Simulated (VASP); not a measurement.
# LiTaO3: the band gap up a ladder of functionals, part 3 of 4

How does the gap of LiTaO3 depend on the functional? The start is a cell from a database of measured crystal structures.

VASP 6.6.1, plane waves and PAW; the level of theory is named at each step.

So far, least gap on mesh and path (eV): step 2 (bands, level LDA, k 3×3×3) 3.74; step 3 (bands, level PBE, k 3×3×3) 3.87; step 4 (bands, level TB-mBJ, k 3×3×3) 5.16.

## 5. Starting orbitals for the hybrid

This step: PBE; plane waves and PAW (Li_sv, Ta_pv, O) (VASP 6.6.1).

A hybrid converges badly from random orbitals, so a cheap semilocal run writes a WAVECAR on the same mesh first.

File INCAR:

```
SYSTEM = LiTaO3
PREC = Accurate
ENCUT = 650
EDIFF = 1E-05
NELM = 100
ISMEAR = 0
SIGMA = 0.02
LREAL = .FALSE.
ALGO = Normal
GGA = PE
NBANDS = 42
LASPH = .TRUE.
LORBIT = 11
LWAVE = .TRUE.
LCHARG = .FALSE.
KPAR = 2
NCORE = 4
```

File POSCAR:

```
LiTaO3
1.0
    2.5770000000      1.4878316437      4.5943333333
   -2.5770000000      1.4878316437      4.5943333333
    0.0000000000     -2.9756632874      4.5943333333
Li Ta O
2 2 6
Direct
    0.2808000000      0.2808000000      0.2808000000
    0.7808000000      0.7808000000      0.7808000000
    0.0009000000      0.0009000000      0.0009000000
    0.5009000000      0.5009000000      0.5009000000
    0.1192700000      0.3637000000      0.7264300000
    0.7264300000      0.1192700000      0.3637000000
    0.3637000000      0.7264300000      0.1192700000
    0.2264300000      0.8637000000      0.6192700000
    0.8637000000      0.6192700000      0.2264300000
    0.6192700000      0.2264300000      0.8637000000
```

File KPOINTS:

```
Automatic mesh
0
Gamma
3 3 3
0 0 0
```

Potentials, in the order of the species: Li_sv, Ta_pv and O (PBE family, release 64).

Launch:

```bash
$ mpirun -np 8 vasp_std
```

What it wrote:

```text
[... set-up lines as in an earlier step ...]
 entering main loop
       N       E                     dE             d eps       ncg     rms          rms(c)
DAV:   1     0.646921064346E+03    0.64692E+03   -0.38778E+04   504   0.189E+03
DAV:   2    -0.444973312020E+02   -0.69142E+03   -0.65792E+03   610   0.486E+02
DAV:   3    -0.978980082747E+02   -0.53401E+02   -0.52992E+02   686   0.131E+02
DAV:   4    -0.100888807104E+03   -0.29908E+01   -0.29805E+01   904   0.225E+01
DAV:   5    -0.101050472303E+03   -0.16167E+00   -0.16163E+00   640   0.383E+00    0.501E+01
DAV:   6    -0.845234307843E+02    0.16527E+02   -0.71146E+01   588   0.484E+01    0.183E+01
DAV:   7    -0.844422788811E+02    0.81152E-01   -0.41391E+00   608   0.105E+01    0.125E+01
DAV:   8    -0.843805586133E+02    0.61720E-01   -0.87076E-01   606   0.602E+00    0.361E+00
DAV:   9    -0.843514683059E+02    0.29090E-01   -0.95472E-02   614   0.189E+00    0.456E-01
DAV:  10    -0.843516101214E+02   -0.14182E-03   -0.26634E-02   736   0.848E-01    0.102E-01
DAV:  11    -0.843516266348E+02   -0.16513E-04   -0.15494E-03   608   0.223E-01    0.589E-02
DAV:  12    -0.843517289682E+02   -0.10233E-03   -0.26119E-04   700   0.893E-02    0.197E-02
DAV:  13    -0.843517299440E+02   -0.97580E-06   -0.24534E-05   520   0.247E-02
   1 F= -.84351730E+02 E0= -.84351730E+02  d E =-.296824E-58
 writing wavefunctions
```

It took 4 s on 8 MPI ranks of Intel Xeon 6975P-C (Granite Rapids), shared host; peak memory 1.5 GiB.

OUTCAR, selected parts (step 5):

```text
   k-points           NKPTS =      6   k-points in BZ     NKDIM =      6   number of bands    NBANDS=     42

   NELECT =      64.0000    total number of electrons

 E-fermi :   1.9716

 k-point     1 :       0.0000    0.0000    0.0000
  band No.  band energies     occupation
    ...
     28       1.2719      2.00000
     29       1.2719      2.00000
     30       1.3955      2.00000
     31       1.7456      2.00000
     32       1.7456      2.00000
     33       5.6365      0.00000
     34       5.6365      0.00000
     35       5.9832      0.00000
     36       7.6758      0.00000
     37       7.6758      0.00000
    ...

  Total        3.7235546      3.7235546      3.6675067      0.0000000      0.0000000      0.0000000
  in kB       56.4451138     56.4451138     55.5954868      0.0000000      0.0000000      0.0000000
  external PRESSURE =      56.1619048 kB  Pullay stress =       0.0000000 kB

 POSITION                                       TOTAL-FORCE (eV/Angst)
 -----------------------------------------------------------------------------------
      0.00000      0.00000      3.87027         0.000000     -0.000000      0.048807
      0.00000      0.00000     10.76177         0.000000     -0.000000      0.048807
      0.00000      0.00000      0.01240         0.000000      0.000000     -0.238693
      0.00000      0.00000      6.90390         0.000000      0.000000     -0.238693
     -0.62990     -1.44303      5.55639        -0.235574      0.145683      0.063295
      1.56465      0.17601      5.55639        -0.008378     -0.276854      0.063295
     -0.93476      1.26702      5.55639         0.243952      0.131171      0.063295
     -1.64224     -0.22081      7.85355        -0.243952      0.131171      0.063295
      0.62990      1.53263      7.85355         0.235574      0.145683      0.063295
      1.01235     -1.31182      7.85355         0.008378     -0.276854      0.063295
 -----------------------------------------------------------------------------------
    total drift:                               -0.000000      0.000000     -0.000257

  FREE ENERGIE OF THE ION-ELECTRON SYSTEM (eV)
  ---------------------------------------------------
  free  energy   TOTEN  =       -84.3517299440 eV

  energy  without entropy=      -84.3517299440  energy(sigma->0) =      -84.35172994

[... 8 parts as in an earlier step ...]

[... 8 further parts left out ...]
```

The gap is read on the k-mesh alone, so it is an upper bound where the band edges lie off the mesh.

A gap read on the k-mesh alone can miss the band edges.

Numbers from this step:

```yaml
scf_cycles: 13
bands: 42
fermi_energy: 1.972 eV
pressure: 5.616 GPa
valence_top_at_k: 0, 0, 0
gap_on_the_k_mesh: 3.891 eV
least_direct_gap_on_the_k_mesh: 3.891 eV
```

Force by atom:

```
atom  x (eV/Å)  y (eV/Å)  z (eV/Å)   size
 Li1     0.000     0.000     0.049  0.049
 Li2     0.000     0.000     0.049  0.049
 Ta3     0.000     0.000    -0.239  0.239
 Ta4     0.000     0.000    -0.239  0.239
  O5    -0.236     0.146     0.063  0.284
  O6    -0.008    -0.277     0.063  0.284
  O7     0.244     0.131     0.063  0.284
  O8    -0.244     0.131     0.063  0.284
  O9     0.236     0.146     0.063  0.284
 O10     0.008    -0.277     0.063  0.284
```

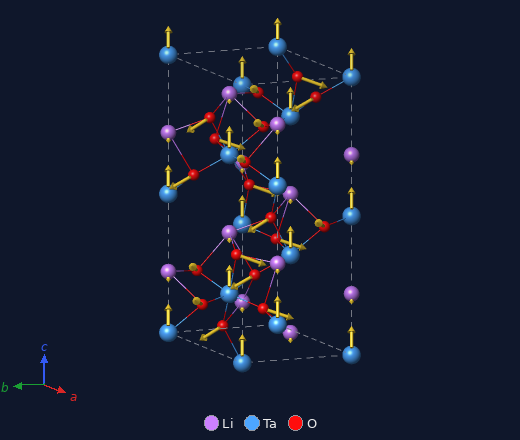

Force as arrows, the longest 0.284 eV/Å. Bonds to atoms that aren't drawn are left out. Some periodic images of atoms are drawn too.

## 6. Bands with HSE06, k 3×3×3

This step: HSE06; plane waves and PAW (Li_sv, Ta_pv, O) (VASP 6.6.1).

HSE06 mixes in a quarter of exact exchange at short range, at far higher cost; in semiconductors this cures much of the gap error, while metals seldom gain.

File INCAR:

```
SYSTEM = LiTaO3
PREC = Accurate
ENCUT = 650
EDIFF = 1E-06
NELM = 100
ISMEAR = 0
SIGMA = 0.02
LREAL = .FALSE.
ALGO = Normal
LHFCALC = .TRUE.
AEXX = 0.25
GGA = PE
HFSCREEN = 0.2
LASPH = .TRUE.
NBANDS = 42
PRECFOCK = Fast
LORBIT = 11
LWAVE = .FALSE.
LCHARG = .FALSE.
KPAR = 2
```

POSCAR is that of step 5.

KPOINTS is that of step 5.

File KPOINTS_OPT:

```
Line mode
6
Line-mode
Reciprocal
  0.00000000   0.00000000   0.00000000 GAMMA
  0.50000000   0.00000000   0.00000000 L

  0.50000000   0.00000000   0.00000000 L
  0.50000000   0.23658182  -0.23658182 B1

  0.76341818   0.50000000   0.23658182 B
  0.50000000   0.50000000   0.50000000 Z

  0.50000000   0.50000000   0.50000000 Z
  0.00000000   0.00000000   0.00000000 GAMMA

  0.00000000   0.00000000   0.00000000 GAMMA
  0.36829091   0.00000000  -0.36829091 X

  0.63170909   0.36829091   0.00000000 Q
  0.50000000   0.50000000   0.00000000 F

  0.50000000   0.50000000   0.00000000 F
  0.63170909   0.63170909   0.23658182 P1

  0.63170909   0.63170909   0.23658182 P1
  0.50000000   0.50000000   0.50000000 Z

  0.50000000   0.00000000   0.00000000 L
  0.76341818   0.36829091   0.36829091 P
```

The WAVECAR or CHGCAR of an earlier step is read.

Launch:

```bash
$ mpirun -np 8 vasp_std
```

What it wrote:

```text
[banner, memory and clock lines left out]
running    8 mpi-ranks, on    1 nodes
[...]
|                                                                             |
|           W    W    AA    RRRRR   N    N  II  N    N   GGGG   !!!           |
|           W    W   A  A   R    R  NN   N  II  NN   N  G    G  !!!           |
|           W    W  A    A  R    R  N N  N  II  N N  N  G       !!!           |
|           W WW W  AAAAAA  RRRRR   N  N N  II  N  N N  G  GGG   !            |
|           WW  WW  A    A  R   R   N   NN  II  N   NN  G    G                |
|           W    W  A    A  R    R  N    N  II  N    N   GGGG   !!!           |
|                                                                             |
|     For optimal performance we recommend to set                             |
|       NCORE = 2 up to number-of-cores-per-socket                            |
|     NCORE specifies how many cores store one orbital (NPAR=cpu/NCORE).      |
|     This setting can greatly improve the performance of VASP for DFT.       |
|     The default, NCORE=1 might be grossly inefficient on modern             |
|     multi-core architectures or massively parallel machines. Do your        |
|     Unfortunately you need to use the default for GW and RPA                |
|     calculations (for HF NCORE is supported but not extensively tested      |
|     yet).                                                                   |
|                                                                             |

 LDA part: xc-table for (Slater+PW92), standard interpolation
|                                                                             |
|           W    W    AA    RRRRR   N    N  II  N    N   GGGG   !!!           |
|           W    W   A  A   R    R  NN   N  II  NN   N  G    G  !!!           |
|           W    W  A    A  R    R  N N  N  II  N N  N  G       !!!           |
|           W WW W  AAAAAA  RRRRR   N  N N  II  N  N N  G  GGG   !            |
|           WW  WW  A    A  R   R   N   NN  II  N   NN  G    G                |
|           W    W  A    A  R    R  N    N  II  N    N   GGGG   !!!           |
|                                                                             |
|     The number of bands has been changed from the values supplied in        |
|     The orbitals not found in the WAVECAR file will be initialized with     |
|     random numbers, which is usually adequate. For correlated               |
|     calculations, however, you should redo the groundstate calculation.     |
|     I found NBANDS = 42. Now, NBANDS = 44.                                  |
|                                                                             |

 found WAVECAR, reading the header
  number of bands has changed, file:    42 present:    44
  trying to continue reading WAVECAR, but it might fail
[...]
|     Please submit a bug report.                                             |
|                                                                             |

|                     _     ____    _    _    _____     _                     |
|                    | |   |  _ \  | |  | |  / ____|   | |                    |
|                    | |   | |_) | | |  | | | |  __    | |                    |
|                    |_|   |  _ <  | |  | | | | |_ |   |_|                    |
|                     _    | |_) | | |__| | | |__| |    _                     |
|                    (_)   |____/   \____/   \_____|   (_)                    |
|                                                                             |
|                                                                             |
|     internal error in CHECK_GEN_LAYOUT: G-vectors changed at ik:7 old:      |
|     3968 new: 3963                                                          |
|                                                                             |
|     If you are not a developer, you should not encounter this problem.      |
|     Please submit a bug report.                                             |
|                                                                             |

|                     _     ____    _    _    _____     _                     |
|                    | |   |  _ \  | |  | |  / ____|   | |                    |
|                    | |   | |_) | | |  | | | |  __    | |                    |
|                    |_|   |  _ <  | |  | | | | |_ |   |_|                    |
|                     _    | |_) | | |__| | | |__| |    _                     |
|                    (_)   |____/   \____/   \_____|   (_)                    |
|                                                                             |
|                                                                             |
|     internal error in CHECK_GEN_LAYOUT: G-vectors changed at ik:7 old:      |
|     3968 new: 3963                                                          |
|                                                                             |
|     If you are not a developer, you should not encounter this problem.      |
|     Please submit a bug report.                                             |
|                                                                             |

|                     _     ____    _    _    _____     _                     |
|                    | |   |  _ \  | |  | |  / ____|   | |                    |
|                    | |   | |_) | | |  | | | |  __    | |                    |
|                    |_|   |  _ <  | |  | | | | |_ |   |_|                    |
|                     _    | |_) | | |__| | | |__| |    _                     |
|                    (_)   |____/   \____/   \_____|   (_)                    |
|                                                                             |
|                                                                             |
|     internal error in CHECK_GEN_LAYOUT: G-vectors changed at ik:7 old:      |
|     3968 new: 3963                                                          |
|                                                                             |
|     If you are not a developer, you should not encounter this problem.      |
|     Please submit a bug report.                                             |
|                                                                             |

1
1
1
1
1
1
1
1
```

Run time: 3.5 min. Hardware: 8 MPI ranks.

The run ended with an error.

VASP's message: “internal error in CHECK_GEN_LAYOUT: G-vectors changed at ik:7 old: 3968 new: 3963”. No number of this run is used.

## 7. Bands with HSE06, k 3×3×3 (run 2)

INCAR is that of step 6.

POSCAR is that of step 6.

KPOINTS is that of step 6.

Launch:

```bash
$ mpirun -np 8 vasp_std
```

What it wrote:

```text
[banner, memory and clock lines left out]
running    8 mpi-ranks, on    1 nodes
[...]
[... a notice as in an earlier step ...]

 LDA part: xc-table for (Slater+PW92), standard interpolation
 [... a notice as in an earlier step ...]

 found WAVECAR, reading the header
  number of bands has changed, file:    42 present:    44
  trying to continue reading WAVECAR, but it might fail
 POSCAR, INCAR and KPOINTS ok, starting setup
[...]
reading WAVECAR
 random initialization beyond band           42
 the WAVECAR file was read successfully
 initial charge from wavefunction
 entering main loop
       N       E                     dE             d eps       ncg     rms          rms(c)
[... 10 cycles as in an earlier step ...]
   1 F= -.10138995E+03 E0= -.10138995E+03  d E =-.265310E-82
```

The job ended after 81 s (8 MPI ranks; peak memory 2.7 GiB).

OUTCAR, selected parts (step 7):

```text
 POSITION                                       TOTAL-FORCE (eV/Angst)
 -----------------------------------------------------------------------------------
      0.00000      0.00000      3.87027        -0.000000      0.000000      0.055144
      0.00000      0.00000     10.76177        -0.000000      0.000000      0.055144
      0.00000      0.00000      0.01240        -0.000000      0.000000     -0.093409
      0.00000      0.00000      6.90390        -0.000000      0.000000     -0.093409
     -0.62990     -1.44303      5.55639         0.030276     -0.024130      0.012755
      1.56465      0.17601      5.55639         0.005759      0.038285      0.012755
     -0.93476      1.26702      5.55639        -0.036035     -0.014155      0.012755
     -1.64224     -0.22081      7.85355         0.036035     -0.014155      0.012755
      0.62990      1.53263      7.85355        -0.030276     -0.024130      0.012755
      1.01235     -1.31182      7.85355        -0.005759      0.038285      0.012755
 -----------------------------------------------------------------------------------
    total drift:                               -0.000019     -0.000001      0.000075

  FREE ENERGIE OF THE ION-ELECTRON SYSTEM (eV)
  ---------------------------------------------------
  free  energy   TOTEN  =      -101.3899503370 eV

  energy  without entropy=     -101.3899503370  energy(sigma->0) =     -101.38995034

[... 1 part as in an earlier step ...]

[... 2 further parts left out ...]
[key lines of the parts left out:]
E-fermi :   0.8649
```

The k-mesh is coarse for exact exchange; levels may shift by about 0.1 eV on a finer one. This run has no path, so its gap is read on the mesh alone, an upper bound where the band edges lie off the mesh.

The gap is 5.38 eV, direct. Against LDA that is +1.64 eV; this run took 2.4 times the core time, on fewer points of the path.

[end of part 3 of 4]

[Lines on the potential files, build, host, timing and source positions are cut from VASP's logs without a mark.]

[Logs are printed without paths, hosts, clocks, repeated set-up lines and the standing remarks that a program may print on its own settings, such as how far it seeks lower states.]

[Hosts, paths, dates, database ids (printed as entryN), source tags and the programs' standing remarks are cut or masked in the printed files.]

[A measured line is paired with the nearest computed mode of its activity, which favours agreement.]

[In band tables of VASP the shares of atoms and orbitals are scaled to a sum of 1 inside the atoms' spheres.]
